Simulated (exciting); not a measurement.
# X-ray absorption near the F K edge of CsPbF₃, electron and core hole interacting

CsPbF₃ (space group Pm3̄m, No. 221), a = 4.775 Å. The absorbing F atom has two Pb at 2.39 Å as nearest neighbours. The F K edge comes from the Bethe–Salpeter equation on LDA bands in exciting, an all-electron program, with 49 empty bands on 3 × 3 × 3 k-points and a Lorentzian half width of 0.45 eV. One curve leaves out the interaction between the excited electron and the core hole.

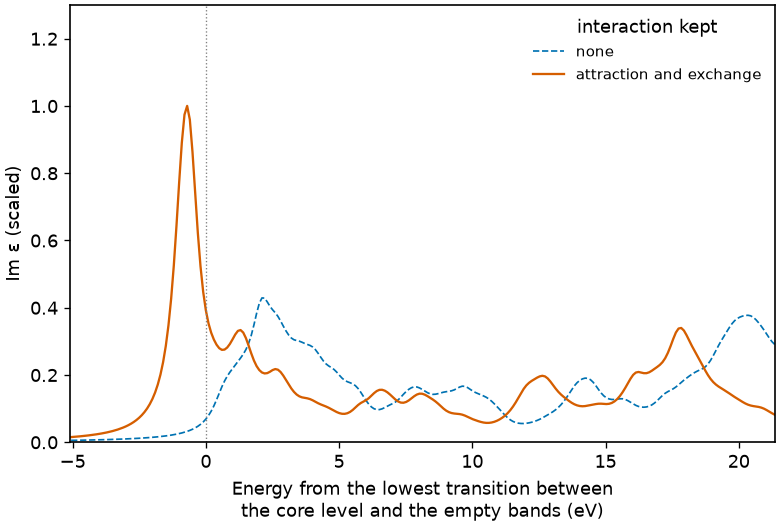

In the range drawn the curve without any interaction is highest at 2.2 eV, the one with the full interaction at −0.7 eV. Of the absorption drawn, the part below 3 eV rises from 22 to 44 %: the attraction between the electron and the hole moves weight down. The maximum at −0.7 eV lies under the onset: there the electron is bound to the core hole. On 27 k-points such energies aren't converged. With 27 k-points the small features at higher energy aren't all real.

Unless a measurement is named, the values are calculated.

Measured cost of this study's runs, whether or not they are used above (exciting, LDA, LAPW, CsPbF3, 5 atoms, k-mesh 3×3×3), on shared hosts:

| run | empty bands | hardware | runs | wall time |
| --- | --- | --- | --- | --- |
| SCF | – | 2 MPI ranks of Intel Xeon at 2.50GHz (Skylake/Cascade Lake) | 2 | 88 to 98 s each |
| core-level BSE | 49 | 2 MPI ranks of Intel Xeon at 2.50GHz (Skylake/Cascade Lake) | 1 | 47 min |
| independent-particle core spectrum, from stored matrix elements | 49 | 2 threads of Intel Xeon at 2.50GHz (Skylake/Cascade Lake) | 1 | 6 s |

Each time is that of one step. Some steps read the files of earlier runs, which need not all be listed here.
